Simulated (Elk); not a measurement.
# Cost against accuracy in the optics of BeSe

Settings are changed, step by step, from a base run on BeSe. The cell comes from an older database entry, whose edges can differ from later determinations, mostly by under a per cent.

Method: DFT, LDA, all-electron APW+lo, Dirac cores, scalar-relativistic bands, independent-particle optical response without local fields, in Elk 11.2.3 (patched build).

The database entry behind the starting cell differs from later determinations by our own check (about 1.3 % short), so it need not match the best structure at ambient conditions.

### Step 1. The structure

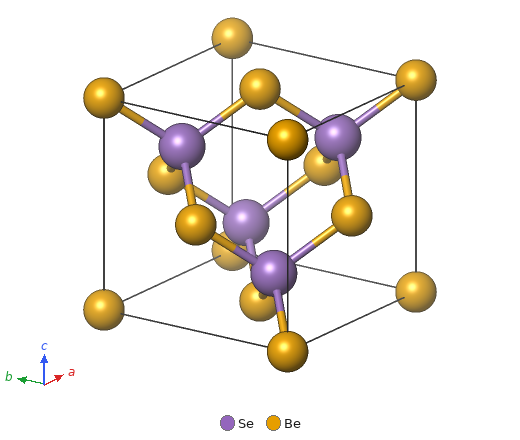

The starting structure, seen from a free direction (selenium purple, beryllium orange). This picture shows the conventional cell, with its axes. Bonds to atoms that aren't drawn are left out. Some periodic images of atoms are drawn too.

### Step 2. Ground state

The self-consistent density comes first; it also tells whether there is a gap, which decides the occupations and the need for a Drude term.

This step: DFT, LDA, all-electron APW+lo, Dirac cores, scalar-relativistic bands, ground state (Elk 11.2.3 (patched build)).

Contents of elk.in:

```
tasks
  0
  120

xctype
  3

nempty
  12

lorbcnd
  .true.

rgkmax
  7.0

swidth
  0.0018375

maxscl
  100

epsengy
  1e-05

sppath
  './'

avec
  0.000000000000 4.790455725926 4.790455725926
  4.790455725926 0.000000000000 4.790455725926
  4.790455725926 4.790455725926 0.000000000000

atoms
  2
  'Se.in'
  1
  0.750000000000 0.750000000000 0.750000000000   0.000 0.000 0.000
  'Be.in'
  1
  0.000000000000 0.000000000000 0.000000000000   0.000 0.000 0.000

ngridk
  11 11 11
```

On the command line:

```bash
> OMP_NUM_THREADS=4 elk
```

Numbers of over 12 decimals in the logs are rounded to 6 here.

Output:

```text
┌─────────────────────────┐
│ Elk code version 11.2.3 │
└─────────────────────────┘

All units are atomic (Hartree, Bohr, etc.)

┌─────────────────────────────────────────────────┐
│ Ground-state run starting from atomic densities │
└─────────────────────────────────────────────────┘

Lattice vectors :
   0.000000000       4.790455726       4.790455726
   4.790455726       0.000000000       4.790455726
   4.790455726       4.790455726       0.000000000

Reciprocal lattice vectors :
 -0.6558024608      0.6558024608      0.6558024608
[...]
interstitial                :    2.688547900
 muffin-tins (core leakage)
  species : 1 (Se)
   atom 1                    :    32.55023990     (  0.8274268864E-04)
  species : 2 (Be)
   atom 1                    :    2.761212196     (  0.1557623895E-02)
 total in muffin-tins        :    35.31145210
 total calculated charge     :    37.99839797
 total charge                :    38.00000000
 error                       :   0.1602031208E-02

┌──────────────────────────────┐
│ Self-consistent loop stopped │
└──────────────────────────────┘

Warning : core states of species 2 leak from the muffin-tin :   0.1557623895E-02

Wrote STATE.OUT
[key lines of the parts left out:]
total energy                :     -2441.7514638960
```

Elapsed: 25 s, on 4 threads of Arm Neoverse N1, shared host; peak memory 0.07 GiB; 91 s of CPU time.

Numbers from this step:

| Item | Value |
| --- | --- |
| total energy | -2442 Ha |
| Fermi energy | 5.532 eV |
| DOS at the Fermi level | 2.00e-9 states/eV/cell |
| gap on the k-mesh | 2.445 eV |
| direct gap on the mesh | 4.487 eV |

There is a gap, 2.44 eV on this mesh (points off the mesh can give less), so no carriers' term is needed.

### Step 3. Independent particles

The spectrum is a sum over vertical transitions between filled and empty bands at the fixed density, so many empty bands are needed.

This step: DFT, LDA, all-electron APW+lo, Dirac cores, scalar-relativistic bands, independent-particle optical response without local fields (Elk 11.2.3 (patched build)).

elk.in: that of step 2 with these lines changed.

```diff
@@ -1,4 +1,6 @@
 tasks
-  0
-  120
+  121
+
+optcomp
+  1 1
 
@@ -17,9 +19,7 @@
 swidth
-  0.0018375
+  0.0055124
 
-maxscl
-  100
-
-epsengy
-  1e-05
+wplot
+  400 100 0
+  0.0 0.58799
```

On the command line:

```bash
> OMP_NUM_THREADS=4 elk
```

Output:

```text
┌─────────────────────────────────┐
│ Elk code version 11.2.3 started │
└─────────────────────────────────┘

┌────────────────────┐
│ Current task : 121 │
└────────────────────┘
Info(checkmt): changed muffin-tin radius of species 1 (Se) from   2.4000 to   2.3421
Info(checkmt): changed muffin-tin radius of species 2 (Be) from   1.8000 to   1.7566

Info(findsymcrys): atomic basis shift (lattice) :
  0.2500000000      0.2500000000      0.2500000000
See GEOMETRY.OUT for new atomic positions

Info(dielectric):
 dielectric tensor written to EPSILON_ij.OUT
 optical conductivity written to SIGMA_ij.OUT
 for components
  i = 1, j = 1

┌──────────────────┐
│ Elk code stopped │
└──────────────────┘
```

The job ended after 2.3 s (4 threads; peak memory 0.03 GiB; 9 s of CPU time).

Numbers from this step:

| Item | Value |
| --- | --- |
| electronic dielectric constant ε∞, mean over x, y and z (by symmetry where fewer were run) | 6.647 |
| main peak of Im epsilon, first axis | 6.068 eV |

Values under the direct gap are tails of Lorentzian lines. Im ε, E ∥ x against photon energy; read off at these points:

| photon energy (eV) | Im ε, E ∥ x |
| --- | --- |
| 0 | 0 |
| 1 | 0.0414 |
| 2 | 0.0986 |
| 3 | 0.209 |
| 4 | 0.574 |
| 5 | 5.67 |
| 6 | 21.7 |
| 7 | 16.4 |
| 8 | 6.51 |
| 9 | 5.04 |
| 10 | 2.57 |
| 11 | 1.83 |
| 12 | 1.57 |
| 13 | 1.16 |
| 14 | 0.861 |
| 15 | 0.731 |

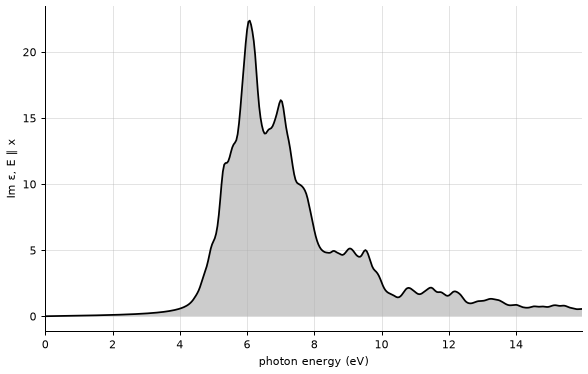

Im ε, E ∥ x against photon energy.

The Im ε, E ∥ x has its highest peak at 6.08 eV. 

### Step 4. RPA with local fields

Local fields let the induced charge screen the field inside the cell, which as a rule lowers ε, most along directions where the density is uneven.

This step: DFT, LDA, all-electron APW+lo, Dirac cores, scalar-relativistic bands, RPA, optical limit (Elk 11.2.3 (patched build)).

elk.in: that of step 3 with these lines changed.

```diff
@@ -1,3 +1,9 @@
 tasks
-  121
+  320
+
+fxctype
+  1
+
+gmaxrf
+  2.0
```

On the command line:

```bash
> OMP_NUM_THREADS=4 elk
```

Output:

```text
┌─────────────────────────────────┐
│ Elk code version 11.2.3 started │
└─────────────────────────────────┘

┌────────────────────┐
│ Current task : 320 │
└────────────────────┘
Info(checkmt): changed muffin-tin radius of species 1 (Se) from   2.4000 to   2.3421
Info(checkmt): changed muffin-tin radius of species 2 (Be) from   1.8000 to   1.7566

Info(findsymcrys): atomic basis shift (lattice) :
  0.2500000000      0.2500000000      0.2500000000
See GEOMETRY.OUT for new atomic positions

Info(tddftlr):
 Dielectric tensor written to EPSILON_TDDFT_ij.OUT
 Inverse written to EPSINV_TDDFT_ij.OUT
 Macroscopic part written to EPSM_TDDFT_ij.OUT
 for components
  i = 1, j = 1

 Faraday angle parameters Δδ and Δβ written to FARADAY.OUT
 MOKE Kerr angle written to KERR_TDDFT.OUT
 Magnetic linear dichroism (MLD) spectrum written to MLD.OUT

 Note that the q-vector is zero and therefore the head of the
 tensor is a 3 × 3 matrix and the wings are 3 × ngrf matrices

┌──────────────────┐
│ Elk code stopped │
└──────────────────┘
```

It took 2.8 min on 4 threads; peak memory 0.06 GiB; 10 min of CPU time.

Numbers from this step:

```
electronic dielectric constant ε∞, mean over x, y and z (by symmetry where fewer were run) : 5.858
main peak of Im epsilon, first axis                                                        : 6.135 eV
```

The runs together. Table of Im ε by photon energy; read off at these points:

| photon energy (eV) | base run | RPA with local fields |
| --- | --- | --- |
| 0.0 | 0 | - |
| 1.0 | 0.0414 | 0.0339 |
| 2.0 | 0.0986 | 0.0804 |
| 3.0 | 0.209 | 0.170 |
| 4.0 | 0.574 | 0.464 |
| 5.0 | 5.67 | 4.47 |
| 6.0 | 21.7 | 16.1 |
| 6.1 | 22.2 | 17.6 |
| 7.0 | 16.4 | 13.1 |
| 8.0 | 6.51 | 6.61 |
| 9.0 | 5.04 | 4.58 |
| 10.0 | 2.57 | 3.34 |
| 11.0 | 1.83 | 1.91 |
| 12.0 | 1.57 | 1.61 |
| 13.0 | 1.16 | 1.21 |
| 14.0 | 0.861 | 1.01 |
| 15.0 | 0.731 | 0.748 |

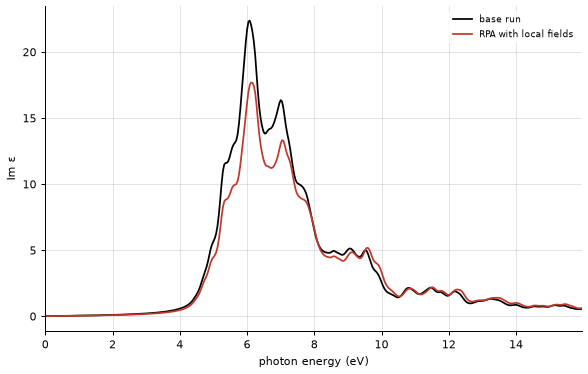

Im ε against photon energy.

ε∞ goes from 6.65 to 5.86 and the main peak goes from 6.07 to 6.14 eV, at 7.0 times the base run's time with the bands' step included (this step alone took 2.8 min, against 2.3 s).

### Step 5. Bootstrap kernel

A long-range kernel whose strength is iterated with ε.

This step: DFT, LDA, all-electron APW+lo, Dirac cores, scalar-relativistic bands, linear-response TDDFT with the bootstrap kernel, optical limit (Elk 11.2.3 (patched build)).

elk.in: that of step 4 with these lines changed.

```diff
@@ -4,3 +4,3 @@
 fxctype
-  1
+  210
```

On the command line:

```bash
> OMP_NUM_THREADS=4 elk
```

Output:

```text
┌─────────────────────────────────┐
│ Elk code version 11.2.3 started │
└─────────────────────────────────┘

┌────────────────────┐
│ Current task : 320 │
└────────────────────┘
Info(checkmt): changed muffin-tin radius of species 1 (Se) from   2.4000 to   2.3421
Info(checkmt): changed muffin-tin radius of species 2 (Be) from   1.8000 to   1.7566

Info(findsymcrys): atomic basis shift (lattice) :
  0.2500000000      0.2500000000      0.2500000000
See GEOMETRY.OUT for new atomic positions
Info(tddftlr): done 10 bootstrap iterations
 head of matrix v⁻¹⸍² f_xc v⁻¹⸍² :   0.1301325272
  multiplied by -4π gives α :   -1.635293565

Info(tddftlr):
 Dielectric tensor written to EPSILON_TDDFT_ij.OUT
 Inverse written to EPSINV_TDDFT_ij.OUT
 Macroscopic part written to EPSM_TDDFT_ij.OUT
 for components
  i = 1, j = 1

 Faraday angle parameters Δδ and Δβ written to FARADAY.OUT
 MOKE Kerr angle written to KERR_TDDFT.OUT
 Magnetic linear dichroism (MLD) spectrum written to MLD.OUT

 Note that the q-vector is zero and therefore the head of the
 tensor is a 3 × 3 matrix and the wings are 3 × ngrf matrices

┌──────────────────┐
│ Elk code stopped │
└──────────────────┘
```

Elapsed: 2.7 min, on 4 threads; peak memory 0.05 GiB; 10 min of CPU time.

Numbers from this step:

| Quantity | Value |
| --- | --- |
| electronic dielectric constant ε∞, mean over x, y and z (by symmetry where fewer were run) | 6.495 |
| main peak of Im epsilon, first axis | 5.967 eV |

The runs together. The Im ε by photon energy; read off at these points:

| photon energy (eV) | RPA with local fields | bootstrap kernel |
| --- | --- | --- |
| 1.0 | 0.0339 | 0.0438 |
| 2.0 | 0.0804 | 0.106 |
| 3.0 | 0.170 | 0.234 |
| 4.0 | 0.464 | 0.716 |
| 5.0 | 4.47 | 8.62 |
| 6.0 | 16.1 | 21.2 |
| 6.1 | 17.6 | 19.2 |
| 7.0 | 13.1 | 11.8 |
| 8.0 | 6.61 | 5.06 |
| 9.0 | 4.58 | 4.08 |
| 10.0 | 3.34 | 2.72 |
| 11.0 | 1.91 | 1.71 |
| 12.0 | 1.61 | 1.47 |
| 13.0 | 1.21 | 1.12 |
| 14.0 | 1.01 | 0.934 |
| 15.0 | 0.748 | 0.711 |

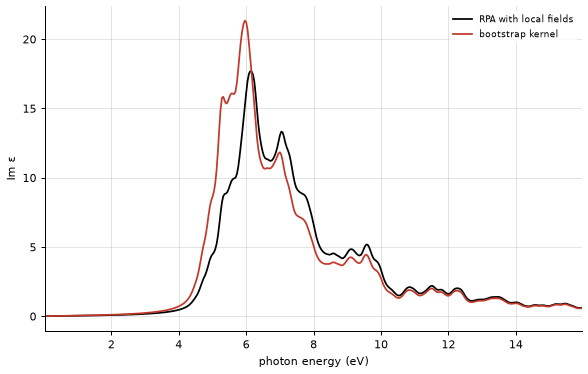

Im ε against photon energy.

Against “RPA with local fields”: ε∞ goes from 5.86 to 6.50 and the main peak goes from 6.14 to 5.97 eV, at about the same cost with the bands' step included (this step alone took 2.7 min, against 2.8 min).

### Step 6. Ground state with PBE

The potential changes, so the ground state is converged anew from the last density.

This step: DFT, PBE, all-electron APW+lo, Dirac cores, scalar-relativistic bands, ground state (Elk 11.2.3 (patched build)).

elk.in: that of step 5 with these lines changed.

```diff
@@ -1,15 +1,7 @@
 tasks
-  320
-
-fxctype
-  210
-
-gmaxrf
-  2.0
-
-optcomp
-  1 1
+  1
+  120
 
 xctype
-  3
+  20
 
@@ -25,7 +17,9 @@
 swidth
-  0.0055124
+  0.0018375
 
-wplot
-  400 100 0
-  0.0 0.58799
+maxscl
+  100
+
+epsengy
+  1e-05
```

On the command line:

```bash
> OMP_NUM_THREADS=4 elk
```

Output:

```text
6269502
 Hartree                     :      771.76256951582
 Madelung                    :     -2955.9600912162
 xc potential                :     -117.00319353983
 exchange                    :     -89.106383183591
 correlation                 :     -1.802048
 electron entropic           :    -0.37344106246959E-11
 total energy                :     -2444.1033816682

Density of states at Fermi energy :   0.5452448632E-07
 (states/Hartree/unit cell)

Estimated indirect band gap :   0.8988563066E-01
 from k-point 1 to k-point 46
[...]
interstitial                :    2.689741796
 muffin-tins (core leakage)
  species : 1 (Se)
   atom 1                    :    32.55025977     (  0.8670389700E-04)
  species : 2 (Be)
   atom 1                    :    2.759998436     (  0.1434217359E-02)
 total in muffin-tins        :    35.31025820
 total calculated charge     :    37.99850543
 total charge                :    38.00000000
 error                       :   0.1494570018E-02

┌──────────────────────────────┐
│ Self-consistent loop stopped │
└──────────────────────────────┘

Warning : core states of species 2 leak from the muffin-tin :   0.1434217359E-02

Wrote STATE.OUT
[key lines of the parts left out:]
total energy                :     -2445.0638127156
```

Elapsed: 27 s, on 4 threads; peak memory 0.09 GiB; 96 s of CPU time.

Read-outs, printed or worked out from the files:

```
total energy           : -2445 Ha
Fermi energy           : 5.787 eV
gap on the k-mesh      : 2.592 eV
direct gap on the mesh : 4.698 eV
```

With PBE the gap on the mesh is 2.59 eV, against 2.44 eV in the first ground state.

### Step 7. Functional PBE

The cell stays as it is, so only the potential changes with the functional.

This step: DFT, PBE, all-electron APW+lo, Dirac cores, scalar-relativistic bands, independent-particle optical response without local fields (Elk 11.2.3 (patched build)).

elk.in: that of step 6 with these lines changed.

```diff
@@ -1,4 +1,6 @@
 tasks
-  1
-  120
+  121
+
+optcomp
+  1 1
 
@@ -17,9 +19,7 @@
 swidth
-  0.0018375
+  0.0055124
 
-maxscl
-  100
-
-epsengy
-  1e-05
+wplot
+  400 100 0
+  0.0 0.58799
```

On the command line:

```bash
> OMP_NUM_THREADS=4 elk
```

Output:

```text
┌─────────────────────────────────┐
│ Elk code version 11.2.3 started │
└─────────────────────────────────┘

Info(readinput): the functional depends on the density's gradient
 muffin-tin radial points multiplied by    2.00000
 (not where nrmtscf is given)

┌────────────────────┐
│ Current task : 121 │
└────────────────────┘
Info(checkmt): changed muffin-tin radius of species 1 (Se) from   2.4000 to   2.3421
Info(checkmt): changed muffin-tin radius of species 2 (Be) from   1.8000 to   1.7566

Info(findsymcrys): atomic basis shift (lattice) :
  0.2500000000      0.2500000000      0.2500000000
See GEOMETRY.OUT for new atomic positions

Info(dielectric):
 dielectric tensor written to EPSILON_ij.OUT
 optical conductivity written to SIGMA_ij.OUT
 for components
  i = 1, j = 1

┌──────────────────┐
│ Elk code stopped │
└──────────────────┘
```

The job ended after 2.3 s (4 threads; peak memory 0.03 GiB).

This step gave:

| Quantity | Value |
| --- | --- |
| main peak of Im epsilon, first axis | 6.150 eV |

The runs together. Im ε against photon energy; read off at these points:

| photon energy (eV) | base run | functional PBE |
| --- | --- | --- |
| 0.0 | 0 | 0 |
| 1.0 | 0.0414 | 0.0387 |
| 2.0 | 0.0986 | 0.0915 |
| 3.0 | 0.209 | 0.190 |
| 4.0 | 0.574 | 0.484 |
| 5.0 | 5.67 | 4.70 |
| 6.0 | 21.7 | 19.1 |
| 6.2 | 20.8 | 21.9 |
| 7.0 | 16.4 | 16.1 |
| 8.0 | 6.51 | 7.21 |
| 9.0 | 5.04 | 4.87 |
| 10.0 | 2.57 | 3.06 |
| 11.0 | 1.83 | 1.98 |
| 12.0 | 1.57 | 1.57 |
| 13.0 | 1.16 | 1.14 |
| 14.0 | 0.861 | 0.808 |
| 15.0 | 0.731 | 0.731 |

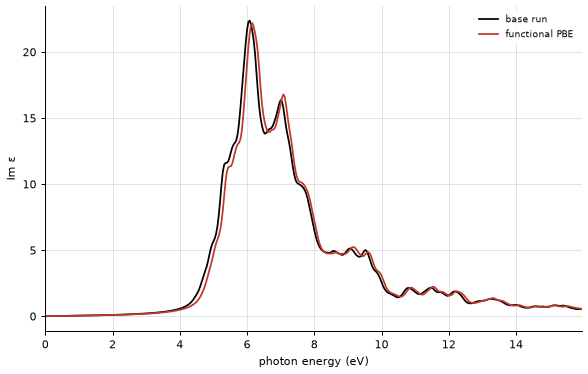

Im ε, plotted against photon energy.

ε∞ goes from 6.65 to 6.49 and the main peak goes from 6.07 to 6.15 eV, at about the same cost with the bands' step included (this step alone took 2.3 s, against 2.3 s).

### Step 8. Ground state with TB-mBJ

This step: DFT, mBJ, all-electron APW+lo, Dirac cores, scalar-relativistic bands, ground state (Elk 11.2.3 (patched build)).

elk.in: that of step 7 with these lines changed.

```diff
@@ -1,9 +1,10 @@
 tasks
-  121
-
-optcomp
-  1 1
+  1
+  120
 
 xctype
-  20
+  100 208 12
+
+metagga
+  .true.
 
@@ -19,7 +20,9 @@
 swidth
-  0.0055124
+  0.0018375
 
-wplot
-  400 100 0
-  0.0 0.58799
+maxscl
+  100
+
+epsengy
+  1e-05
```

On the command line:

```bash
> OMP_NUM_THREADS=4 elk
```

Output:

```text
l                :     -120.57965780067
 exchange                    :      0.000000
 correlation                 :      0.000000
 electron entropic           :    -0.37354551359389E-11
 total energy                :     -2351.9144543458

Density of states at Fermi energy :   0.5452457823E-07
 (states/Hartree/unit cell)

Estimated indirect band gap :   0.9554259182E-01
 from k-point 1 to k-point 46
Estimated direct band gap   :   0.1730128379
 at k-point 1

Charges :
 core                        :    20.00000000
[...]
muffin-tins (core leakage)
  species : 1 (Se)
   atom 1                    :    32.64313135     (  0.8015199525E-04)
  species : 2 (Be)
   atom 1                    :    2.699400026     (  0.1097066340E-02)
 total in muffin-tins        :    35.34253138
 total calculated charge     :    37.99888517
 total charge                :    38.00000000
 error                       :   0.1114827532E-02

Tran-Blaha '09 constant c :    1.219551682

┌──────────────────────────────┐
│ Self-consistent loop stopped │
└──────────────────────────────┘

Warning : core states of species 2 leak from the muffin-tin :   0.1097066340E-02

Wrote STATE.OUT
[key lines of the parts left out:]
total energy                :     -2353.8966822457
```

It took 100 s on 4 threads; peak memory 0.15 GiB; 5.9 min of CPU time.

Numbers from this step:

| Item | Value |
| --- | --- |
| Fermi energy | 5.637 eV |
| gap on the k-mesh | 3.503 eV |
| direct gap on the mesh | 5.809 eV |

With TB-mBJ the gap on the mesh is 3.50 eV, against 2.44 eV in the first ground state.

### Step 9. Functional TB-mBJ

The TB-mBJ potential is a meta-GGA potential fitted to gaps; it has no energy functional, so it serves for bands and spectra only.

This step: DFT, mBJ, all-electron APW+lo, Dirac cores, scalar-relativistic bands, independent-particle optical response without local fields (Elk 11.2.3 (patched build)).

elk.in: that of step 8 with these lines changed.

```diff
@@ -1,4 +1,6 @@
 tasks
-  1
-  120
+  121
+
+optcomp
+  1 1
 
@@ -20,9 +22,7 @@
 swidth
-  0.0018375
+  0.0055124
 
-maxscl
-  100
-
-epsengy
-  1e-05
+wplot
+  400 100 0
+  0.0 0.58799
```

On the command line:

```bash
> OMP_NUM_THREADS=4 elk
```

Output:

```text
┌─────────────────────────────────┐
│ Elk code version 11.2.3 started │
└─────────────────────────────────┘

Info(readinput): parameters set by metagga option
 lmaxi : 2
 gmaxvr :    16.00000000
 nrmtscf :    3.000000000
 msmgmt : 4
 epspot :    1000000.000
 epsengy :   0.1000000000E-05
 rminall :   0.1000000000E-04

┌────────────────────┐
│ Current task : 121 │
└────────────────────┘
Info(checkmt): changed muffin-tin radius of species 1 (Se) from   2.4000 to   2.3421
Info(checkmt): changed muffin-tin radius of species 2 (Be) from   1.8000 to   1.7566

Info(findsymcrys): atomic basis shift (lattice) :
  0.2500000000      0.2500000000      0.2500000000
See GEOMETRY.OUT for new atomic positions

Info(dielectric):
 dielectric tensor written to EPSILON_ij.OUT
 optical conductivity written to SIGMA_ij.OUT
 for components
  i = 1, j = 1

┌──────────────────┐
│ Elk code stopped │
└──────────────────┘
```

Run time: 2.4 s. Hardware: 4 threads; peak memory 0.04 GiB.

This step gave:

```
electronic dielectric constant ε∞, mean over x, y and z (by symmetry where fewer were run) : 5.497
main peak of Im epsilon, first axis                                                        : 6.881 eV
```

TB-mBJ gaps from this build of Elk lie 0.1 to 0.25 eV off published all-electron values in test cases.

The runs together. Im ε against photon energy; read off at these points:

| photon energy (eV) | base run | functional TB-mBJ |
| --- | --- | --- |
| 0 | 0 | 0 |
| 1 | 0.0414 | 0.0244 |
| 2 | 0.0986 | 0.0553 |
| 3 | 0.209 | 0.105 |
| 4 | 0.574 | 0.207 |
| 5 | 5.67 | 0.544 |
| 6 | 21.7 | 6.61 |
| 7 | 16.4 | 18.4 |
| 8 | 6.51 | 11.9 |
| 9 | 5.04 | 4.71 |
| 10 | 2.57 | 4.63 |
| 11 | 1.83 | 1.96 |
| 12 | 1.57 | 2.22 |
| 13 | 1.16 | 1.65 |
| 14 | 0.861 | 1.11 |
| 15 | 0.731 | 0.799 |

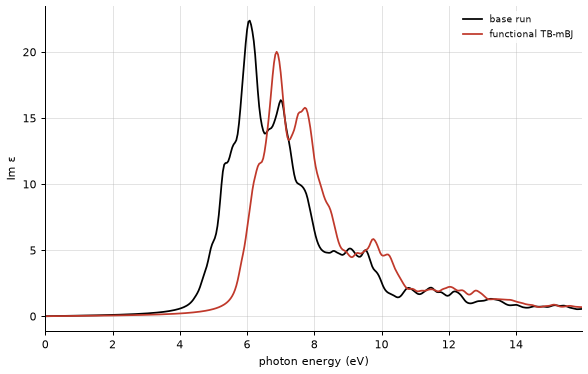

Im ε, plotted against photon energy.

ε∞ goes from 6.65 to 5.50 and the main peak goes from 6.07 to 6.88 eV, at 3.7 times the base run's time with the bands' step included (this step alone took 2.4 s, against 2.3 s).

(Part 1 of 2 ends here.)

[Machine, clock and banner lines and Python warnings are left out of the logs.]

[Logs are printed without paths, hosts, clocks, repeated set-up lines and the standing remarks that a program may print on its own settings, such as how far it seeks lower states.]

[Hosts, paths, dates, database ids (printed as entryN), source tags and the programs' standing remarks are cut or masked in the printed files.]
